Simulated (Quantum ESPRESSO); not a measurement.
# WSe₂: electron bands

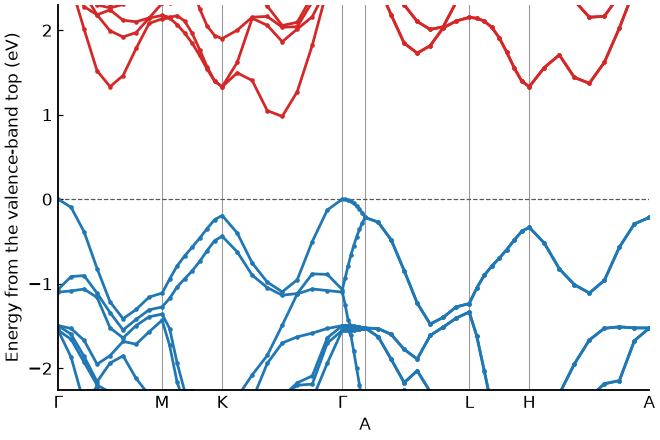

WSe₂, hexagonal, space group P6₃/mmc (No. 194), with a = 3.290 Å and c = 12.970 Å. The bands below were calculated in Quantum ESPRESSO with the PBE functional (a plane-wave cutoff of 1415 eV). Dots are the computed points. Zero is the top of the valence band.

On the lines shown, the highest filled state is at Γ, the lowest empty one between K and Γ (about 50 % of the way from K). The gap between them is 0.98 eV and indirect; the smallest vertical gap is 1.52 eV, at K. Gaps from PBE tend to fall short of measured ones, often by a third or more. No spin–orbit coupling is included, which for W changes the bands noticeably.

| point | highest filled (eV) | lowest empty (eV) | difference (eV) |
| --- | --- | --- | --- |
| Γ | 0.00 | 2.64 | 2.64 |
| M | −1.11 | 2.13 | 3.25 |
| K | −0.19 | 1.33 | 1.52 |
| A | −0.22 | 2.65 | 2.86 |
| L | −1.24 | 2.15 | 3.39 |
| H | −0.33 | 1.33 | 1.66 |

Some of these levels lie outside the frame of the plot.

Measured cost of this study's runs, whether or not they are used above (Quantum ESPRESSO's pw.x, PBE, WSe2, 6 atoms, cutoff 104 Ry), all on 8 MPI ranks of Arm Neoverse V2, shared host:

| run | k-mesh | wall time |
| --- | --- | --- |
| SCF | 6×6×2 | 54 s |
| bands at fixed density | – | 63 s |

Each time is that of one step. Some steps read the files of earlier runs, which need not all be listed here.

[This study's Quantum ESPRESSO runs used version 7.5.]
